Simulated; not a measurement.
**CuSi32 (charge +1): geometry relaxation (part 1 of 3)**

System: CuSi32 (defect cell, 33 atoms in the cell, total charge +1).
Method: DFT PBE, scalar-relativistic, plane waves, PAW, no spin polarisation.

The structure derives from an entry of the Crystallography Open Database.

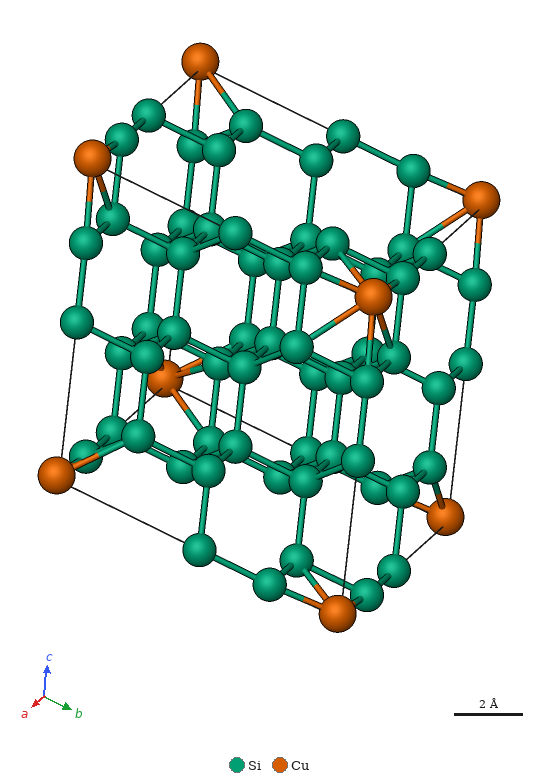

Figure 1. The structure as given in the input (ball-and-stick view of the cell of the calculation, seen slightly off an axis).

**The input**
```yaml
crystal:
  lattice:
    - [-5.4696767048, 5.4696767048, -5.4696767048]
    - [5.4696767048, 5.4696767048, 5.4696767048]
    - [5.4696767048, -5.4696767048, -5.4696767048]
  atoms:
    - { symbol: Si, position: [0.25, 0.75, 0.75] }
    - { symbol: Si, position: [0.0, 0.0, 0.75] }
    - { symbol: Si, position: [0.5, 0.75, 0.5] }
    - { symbol: Si, position: [0.75, 0.25, 0.75] }
    - { symbol: Si, position: [0.25, 0.0, 0.5] }
    - { symbol: Si, position: [0.5, 0.5, 0.75] }
    - { symbol: Si, position: [0.0, 0.25, 0.5] }
    - { symbol: Si, position: [0.75, 0.75, 0.25] }
    - { symbol: Si, position: [0.5, 0.0, 0.25] }
    - { symbol: Si, position: [0.75, 0.5, 0.5] }
    - { symbol: Si, position: [0.0, 0.75, 0.0] }
    - { symbol: Si, position: [0.25, 0.25, 0.25] }
    - { symbol: Si, position: [0.0, 0.5, 0.25] }
    - { symbol: Si, position: [0.75, 0.0, 0.0] }
    - { symbol: Si, position: [0.5, 0.25, 0.0] }
    - { symbol: Si, position: [0.25, 0.5, 0.0] }
    - { symbol: Si, position: [0.25, 0.5, 0.75] }
    - { symbol: Si, position: [0.0, 0.75, 0.75] }
    - { symbol: Si, position: [0.5, 0.5, 0.5] }
    - { symbol: Si, position: [0.75, 0.0, 0.75] }
    - { symbol: Si, position: [0.25, 0.75, 0.5] }
    - { symbol: Si, position: [0.5, 0.25, 0.75] }
    - { symbol: Si, position: [0.0, 0.0, 0.5] }
    - { symbol: Si, position: [0.75, 0.5, 0.25] }
    - { symbol: Si, position: [0.5, 0.75, 0.25] }
    - { symbol: Si, position: [0.75, 0.25, 0.5] }
    - { symbol: Si, position: [0.0, 0.5, 0.0] }
    - { symbol: Si, position: [0.25, 0.0, 0.25] }
    - { symbol: Si, position: [0.0, 0.25, 0.25] }
    - { symbol: Si, position: [0.75, 0.75, 0.0] }
    - { symbol: Si, position: [0.5, 0.0, 0.0] }
    - { symbol: Si, position: [0.25, 0.25, 0.0] }
    - { symbol: Cu, position: [-0.0120315729, -0.0139076409, 0.0074714699] }
total_charge: 1
basis:
  ecutwfc: 420
  xc_grid: 2
kpoints:
  mp_grid: { grid: [2, 2, 2], shift: [0.5, 0.5, 0.5] }
hamiltonian:
  xc: pbe
scf:
  occupations: { method: gaussian, width: 0.02 }
output:
  forces: true
  stress: false
  eigenvalues: true
  write_density: true
  write_potential: true
  elf: true
  volumetric_format: npy
relax:
  adjacent_minimum: "off"
  f_tol: 0.02
  max_steps: 60
```

Hardware: 4 threads of Intel Xeon (Sapphire Rapids), 32 GiB of memory available, shared host.

Launch command:
```bash
dft run input.yaml --threads 4 --pin off --max-ram 10240MiB --backend cpu --events-out ev --progress --plain --runs-dir out
```

**Output**
```
Engine: dft, x86_64-unknown-linux-gnu
Pseudopotentials: kind: paw
Pseudopotential: Si, paw, valence charge 4, recommended cutoff 420 eV (normal), Si.paw
Pseudopotential: Cu, paw, valence charge 19, recommended cutoff 420 eV (normal), Cu.paw
Functional definition: PBE
  parameter kappa = 0.804
  parameter beta = 0.06672455060314922
  exchange = pbe_x(kappa = kappa, mu = beta*pi^2/3)
  correlation = pbe_c(beta = beta)
Crystal: 33 atoms, lattice volume = 654.553 Å³
Basis set: ecut = 420 eV, 12839 PW (Γ), exchange–correlation on 128×128×128 points (8 copies of the dense FFT grid, shifted against one another)
Bands: 106, of which v1, the nominal top of the filled ones, is band 73 counted from 1 (72 counted from 0)
Symmetry: 1 space group operations
Space group: P1 (ITA 1), of the structure as read, at distance tolerance 8.7e-5 Å
k-points: 4 of 8 (time reversal used)
Non-local potential: Si, projectors of the file, l = 0: 2, l = 1: 2, l = 2: 2
Non-local potential: Cu, projectors of the file, l = 0: 3, l = 1: 2, l = 2: 3, l = 3: 1
PAW form: soft (Blöchl's): semilocal exchange-correlation on the pseudo side does not see the compensation charge
PAW one-centre angular grid: Si, 110 points (default); XC on 64 Gauss nodes
PAW one-centre angular grid: Cu, 590 points (default); XC on 64 Gauss nodes
Initial density: superposition of atomic densities (neutral atoms scaled as one to the charged cell's electrons: chi_scale 0, normalization atom), corrected by the library's trained network
Initial wavefunctions: pseudopotential atomic-orbital guess
Functional: x = pbe(κ = 0.804, μ = 0.2195149727645171), c = pbe(β = 0.06672455060314922)
SCF iter   1: F=—  HF=-26977.170740 eV  |F-HF|=—  |Δ(HF+E_count)|=         —  Δρ=2.68e-2  dr2=4.92e0  ethr=1.77e-3  ⟨swp⟩=6.2  Hψ=1971  notcnv=0  defer=53
preconditioner: auto → Resta (q_TF=auto, 2.125 Å⁻¹)  ε∞=5.6  [insulator: Δε(μ)=1.056 eV  Ē_g=7.946 eV  σ=0.020 eV  W_gap=1.00  n_scr=86 (ndim 8)  ℏωp=17.0 eV  f_vac=0.000  D(μ)=0.00/eV (n_scr^D=0)  ε∞_Penn≈5.6]
SCF iter   2: F=—  HF=-26976.996971 eV  |F-HF|=—  |Δ(HF+E_count)|=   1.74e-1  Δρ=3.05e-2  dr2=3.76e0  ethr=1.77e-3  ⟨swp⟩=3.8  Hψ=867  notcnv=0  defer=107
SCF iter   3: F=—  HF=-26976.263103 eV  |F-HF|=—  |Δ(HF+E_count)|=   7.34e-1  Δρ=1.71e-3  dr2=9.51e-2  ethr=1.77e-3  ⟨swp⟩=2.0  Hψ=805  notcnv=0  defer=106
SCF iter   4: F=—  HF=-26976.275166 eV  |F-HF|=—  |Δ(HF+E_count)|=   1.21e-2  Δρ=8.31e-3  dr2=3.65e-1  ethr=6.52e-5  ⟨swp⟩=4.0  Hψ=671  notcnv=0  defer=107
SCF iter   5: F=—  HF=-26976.231632 eV  |F-HF|=—  |Δ(HF+E_count)|=   4.35e-2  Δρ=1.45e-3  dr2=8.89e-3  ethr=6.52e-5  ⟨swp⟩=3.0  Hψ=817  notcnv=0  defer=107
SCF iter   6: F=—  HF=-26976.234356 eV  |F-HF|=—  |Δ(HF+E_count)|=   2.72e-3  Δρ=5.58e-4  dr2=1.39e-3  ethr=6.09e-6  ⟨swp⟩=2.0  Hψ=625  notcnv=0  defer=107
SCF iter   7: F=—  HF=-26976.234148 eV  |F-HF|=—  |Δ(HF+E_count)|=   2.08e-4  Δρ=1.51e-4  dr2=1.32e-4  ethr=9.49e-7  ⟨swp⟩=2.0  Hψ=470  notcnv=0  defer=107
SCF iter   8: F=-26976.234134 eV  HF=-26976.234133 eV  |F-HF|=4.87e-7  |Δ(HF+E_count)|=   1.48e-5  Δρ=9.37e-6  dr2=6.58e-7  ethr=6.85e-9  ⟨swp⟩=18.2  Hψ=4259  notcnv=0
SCF 1 converged in 8 iterations: F = -26976.234134 eV  dr2 = 6.58e-7
  greatest PAW one-centre occupation: 1.000 electrons in one spin orbital (limit 2), on the Cu atom at site 32 (counted from 0), in its partial waves of l = 0
relax step   1: F+E_penalty+E_count = -26976.23413356 eV  Δ(F+E_penalty+E_count) = +0.000e0 eV  max|allowed force component| = 9.673e-1 eV/Å  Δτ_max = 0.0000 Å  (8 SCF iters, dr2 threshold 1.00e-5 eV, accepted)
Initial density: handed on by an earlier stage of this run
Initial wavefunctions: those handed on with the density
iter 1 solved again at ethr=2.60e-5 eV; its pass at ethr=3.10e-3 eV (dr2=3.79e-2 eV) is discarded
SCF iter   1: F=—  HF=-26976.412931 eV  |F-HF|=—  |Δ(HF+E_count)|=         —  Δρ=2.29e-3  dr2=4.13e-2  ethr=2.60e-5  ⟨swp⟩=3.0  Hψ=1260  notcnv=0  defer=107
preconditioner: auto → Resta (q_TF=auto, 2.125 Å⁻¹)  ε∞=5.8  [insulator: Δε(μ)=1.143 eV  Ē_g=7.759 eV  σ=0.020 eV  W_gap=1.00  n_scr=86 (ndim 8)  ℏωp=17.0 eV  f_vac=0.000  D(μ)=0.00/eV (n_scr^D=0)  ε∞_Penn≈5.8]
SCF iter   2: F=—  HF=-26976.405522 eV  |F-HF|=—  |Δ(HF+E_count)|=   7.41e-3  Δρ=1.08e-3  dr2=8.49e-3  ethr=2.60e-5  ⟨swp⟩=2.0  Hψ=510  notcnv=0  defer=107
SCF iter   3: F=—  HF=-26976.404806 eV  |F-HF|=—  |Δ(HF+E_count)|=   7.16e-4  Δρ=8.00e-4  dr2=2.56e-3  ethr=5.82e-6  ⟨swp⟩=2.0  Hψ=631  notcnv=0  defer=107
SCF iter   4: F=—  HF=-26976.404243 eV  |F-HF|=—  |Δ(HF+E_count)|=   5.63e-4  Δρ=1.30e-4  dr2=1.12e-4  ethr=1.76e-6  ⟨swp⟩=2.0  Hψ=662  notcnv=0  defer=107
iter 5 did not close the SCF: its close was put off for the readings that it lacked (scf_convergence_deferred on its scf_iter line)
SCF iter   5: F=-26976.404256 eV  HF=-26976.404256 eV  |F-HF|=2.72e-7  |Δ(HF+E_count)|=   1.27e-5  Δρ=2.04e-5  dr2=3.19e-6  ethr=7.65e-8  ⟨swp⟩=2.0  Hψ=510  notcnv=0  defer=107
SCF iter   6: F=-26976.404257 eV  HF=-26976.404257 eV  |F-HF|=9.93e-8  |Δ(HF+E_count)|=   1.09e-6  Δρ=4.32e-6  dr2=1.79e-7  ethr=2.18e-9  ⟨swp⟩=15.5  Hψ=3722  notcnv=0
SCF 2 converged in 6 iterations: F = -26976.404257 eV  dr2 = 1.79e-7
relax step   2: F+E_penalty+E_count = -26976.40425732 eV  Δ(F+E_penalty+E_count) = -1.701e-1 eV  max|allowed force component| = 4.444e-1 eV/Å  Δτ_max = 0.0612 Å  (6 SCF iters, dr2 threshold 5.85e-5 eV, accepted)
SCF iter   1: F=—  HF=-26976.438407 eV  |F-HF|=—  |Δ(HF+E_count)|=         —  Δρ=1.26e-3  dr2=1.23e-2  ethr=8.19e-5  ⟨swp⟩=3.0  Hψ=846  notcnv=0  defer=107
preconditioner: auto → Resta (q_TF=auto, 2.125 Å⁻¹)  ε∞=5.8  [insulator: Δε(μ)=1.137 eV  Ē_g=7.745 eV  σ=0.020 eV  W_gap=1.00  n_scr=86 (ndim 8)  ℏωp=17.0 eV  f_vac=0.000  D(μ)=0.00/eV (n_scr^D=0)  ε∞_Penn≈5.8]
SCF iter   2: F=—  HF=-26976.436009 eV  |F-HF|=—  |Δ(HF+E_count)|=   2.40e-3  Δρ=5.83e-4  dr2=2.48e-3  ethr=8.42e-6  ⟨swp⟩=2.0  Hψ=552  notcnv=0  defer=107
SCF iter   3: F=—  HF=-26976.435727 eV  |F-HF|=—  |Δ(HF+E_count)|=   2.82e-4  Δρ=4.54e-4  dr2=8.30e-4  ethr=1.70e-6  ⟨swp⟩=2.0  Hψ=609  notcnv=0  defer=107
SCF iter   4: F=—  HF=-26976.435543 eV  |F-HF|=—  |Δ(HF+E_count)|=   1.84e-4  Δρ=6.71e-5  dr2=2.88e-5  ethr=5.68e-7  ⟨swp⟩=2.0  Hψ=609  notcnv=0  defer=107
iter 5 did not close the SCF: its close was put off for the readings that it lacked (scf_convergence_deferred on its scf_iter line)
SCF iter   5: F=-26976.435544 eV  HF=-26976.435546 eV  |F-HF|=1.21e-6  |Δ(HF+E_count)|=   2.44e-6  Δρ=1.75e-5  dr2=1.58e-6  ethr=1.97e-8  ⟨swp⟩=2.0  Hψ=466  notcnv=0  defer=107
SCF iter   6: F=-26976.435546 eV  HF=-26976.435546 eV  |F-HF|=3.93e-8  |Δ(HF+E_count)|=   2.33e-8  Δρ=2.53e-6  dr2=5.10e-8  ethr=1.08e-9  ⟨swp⟩=15.2  Hψ=3538  notcnv=0
SCF 3 converged in 6 iterations: F = -26976.435546 eV  dr2 = 5.10e-8
relax step   3: F+E_penalty+E_count = -26976.43554569 eV  Δ(F+E_penalty+E_count) = -3.129e-2 eV  max|allowed force component| = 2.310e-1 eV/Å  Δτ_max = 0.0350 Å  (6 SCF iters, dr2 threshold 1.23e-5 eV, accepted)
SCF iter   1: F=—  HF=-26976.454905 eV  |F-HF|=—  |Δ(HF+E_count)|=         —  Δρ=1.63e-3  dr2=1.51e-2  ethr=4.00e-4  ⟨swp⟩=5.0  Hψ=1012  notcnv=0  defer=106
preconditioner: auto → Resta (q_TF=auto, 2.125 Å⁻¹)  ε∞=5.8  [insulator: Δε(μ)=1.134 eV  Ē_g=7.746 eV  σ=0.020 eV  W_gap=1.00  n_scr=86 (ndim 8)  ℏωp=17.0 eV  f_vac=0.000  D(μ)=0.00/eV (n_scr^D=0)  ε∞_Penn≈5.8]
SCF iter   2: F=—  HF=-26976.452938 eV  |F-HF|=—  |Δ(HF+E_count)|=   1.97e-3  Δρ=9.23e-4  dr2=4.80e-3  ethr=1.03e-5  ⟨swp⟩=1.8  Hψ=499  notcnv=0  defer=107
SCF iter   3: F=—  HF=-26976.451953 eV  |F-HF|=—  |Δ(HF+E_count)|=   9.86e-4  Δρ=2.58e-4  dr2=2.73e-4  ethr=3.29e-6  ⟨swp⟩=2.0  Hψ=602  notcnv=0  defer=107
SCF iter   4: F=—  HF=-26976.451889 eV  |F-HF|=—  |Δ(HF+E_count)|=   6.37e-5  Δρ=7.83e-5  dr2=3.73e-5  ethr=1.87e-7  ⟨swp⟩=2.0  Hψ=609  notcnv=0  defer=107
iter 5 did not close the SCF: its close was put off for the readings that it lacked (scf_convergence_deferred on its scf_iter line)
SCF iter   5: F=-26976.451887 eV  HF=-26976.451888 eV  |F-HF|=1.63e-6  |Δ(HF+E_count)|=   6.75e-7  Δρ=1.77e-5  dr2=4.24e-6  ethr=2.55e-8  ⟨swp⟩=2.0  Hψ=590  notcnv=0  defer=107
SCF iter   6: F=-26976.451888 eV  HF=-26976.451888 eV  |F-HF|=1.82e-7  |Δ(HF+E_count)|=   6.64e-8  Δρ=6.80e-6  dr2=6.73e-7  ethr=2.90e-9  ⟨swp⟩=15.8  Hψ=3791  notcnv=0
SCF 4 converged in 6 iterations: F = -26976.451888 eV  dr2 = 6.73e-7
relax step   4: F+E_penalty+E_count = -26976.45188817 eV  Δ(F+E_penalty+E_count) = -1.634e-2 eV  max|allowed force component| = 9.197e-3 eV/Å  Δτ_max = 0.1450 Å  (6 SCF iters, dr2 threshold 1.13e-5 eV, accepted)
iter 1 solved again at ethr=4.63e-10 eV; its pass at ethr=3.10e-3 eV (dr2=6.76e-7 eV) is discarded
SCF iter   1: F=—  HF=-26976.452339 eV  |F-HF|=—  |Δ(HF+E_count)|=         —  Δρ=6.85e-6  dr2=6.76e-7  ethr=4.63e-10  ⟨swp⟩=1.0  Hψ=1008  notcnv=0
preconditioner: auto → Resta (q_TF=auto, 2.125 Å⁻¹)  ε∞=5.9  [insulator: Δε(μ)=1.135 eV  Ē_g=7.741 eV  σ=0.020 eV  W_gap=1.00  n_scr=86 (ndim 8)  ℏωp=17.0 eV  f_vac=0.000  D(μ)=0.00/eV (n_scr^D=0)  ε∞_Penn≈5.9]
SCF iter   2: F=—  HF=-26976.451888 eV  |F-HF|=—  |Δ(HF+E_count)|=   4.51e-4  Δρ=4.00e-6  dr2=2.07e-7  ethr=4.63e-10  ⟨swp⟩=2.5  Hψ=604  notcnv=0
iter 3 did not close the SCF: its close was put off for the readings that it lacked (scf_convergence_deferred on its scf_iter line)
SCF iter   3: F=-26976.451888 eV  HF=-26976.451888 eV  |F-HF|=7.09e-10  |Δ(HF+E_count)|=   8.61e-8  Δρ=1.94e-6  dr2=2.25e-8  ethr=1.42e-10  ⟨swp⟩=2.0  Hψ=593  notcnv=0
iter 4 did not close the SCF: its close was put off for the readings that it lacked (scf_convergence_deferred on its scf_iter line)
SCF iter   4: F=-26976.451888 eV  HF=-26976.451888 eV  |F-HF|=1.21e-8  |Δ(HF+E_count)|=   1.29e-8  Δρ=1.65e-6  dr2=1.23e-8  ethr=1.54e-11  ⟨swp⟩=2.0  Hψ=609  notcnv=0
iter 5 did not close the SCF: its close was put off for the readings that it lacked (scf_convergence_deferred on its scf_iter line)
SCF iter   5: F=-26976.451888 eV  HF=-26976.451888 eV  |F-HF|=3.75e-10  |Δ(HF+E_count)|=  3.67e-10  Δρ=1.84e-7  dr2=3.76e-10  ethr=8.45e-12  ⟨swp⟩=2.0  Hψ=609  notcnv=0
SCF iter   6: F=-26976.451888 eV  HF=-26976.451888 eV  |F-HF|=1.09e-11  |Δ(HF+E_count)|=  4.66e-10  Δρ=5.03e-8  dr2=2.32e-11  ethr=1.00e-12  ⟨swp⟩=5.2  Hψ=1985  notcnv=0
SCF 5 converged in 6 iterations: F = -26976.451888 eV  dr2 = 2.32e-11
relax step   5: F+E_penalty+E_count = -26976.45188845 eV  Δ(F+E_penalty+E_count) = -2.822e-7 eV  max|allowed force component| = 9.263e-3 eV/Å  Δτ_max = 0.0000 Å  (6 SCF iters, accepted)
```

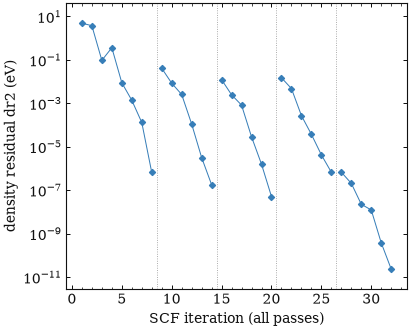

Figure 2. Convergence of the self-consistent field: density residual dr2 against the SCF iteration. The dotted lines part the SCF passes of the relaxation: geometry steps, rejected trials and re-solves on a re-selected basis. The 5 passes take 6 to 8 iterations each, 32 in all.

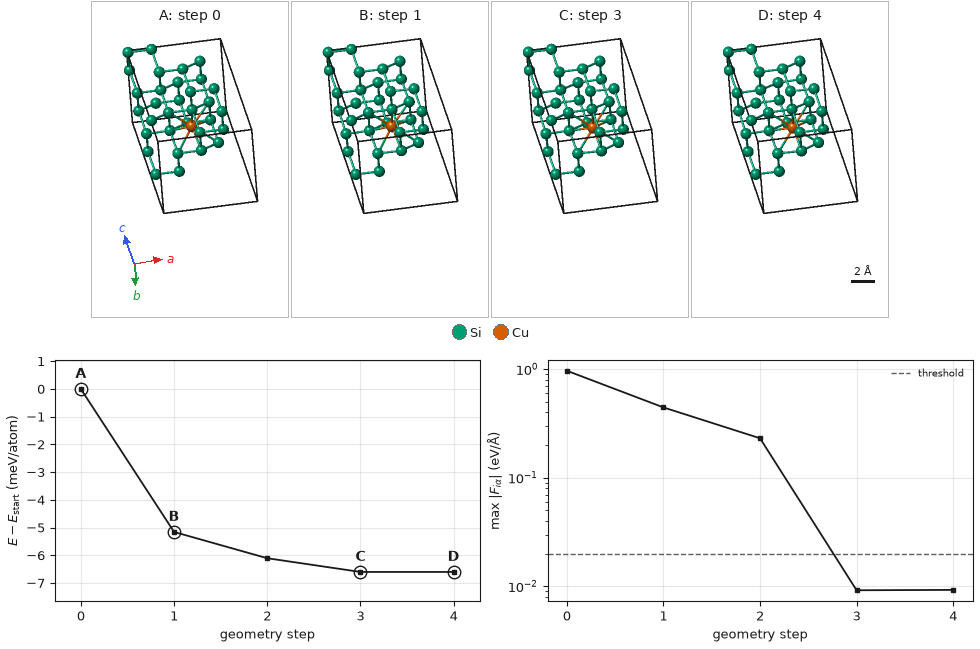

Figure 3. Frames of the relaxation (ball-and-stick view of the cell of the calculation (origin shifted), seen at an oblique angle) above the curves, on which the letters mark them (the first geometry is step 0 here and step 1 in the log).

Time and hardware: the PBE relaxation behind this (33 atoms in its input) took 38 s of wall time on 4 threads of Intel Xeon Platinum 8488C (Sapphire Rapids). The machine was shared with other jobs. The program was a development build.
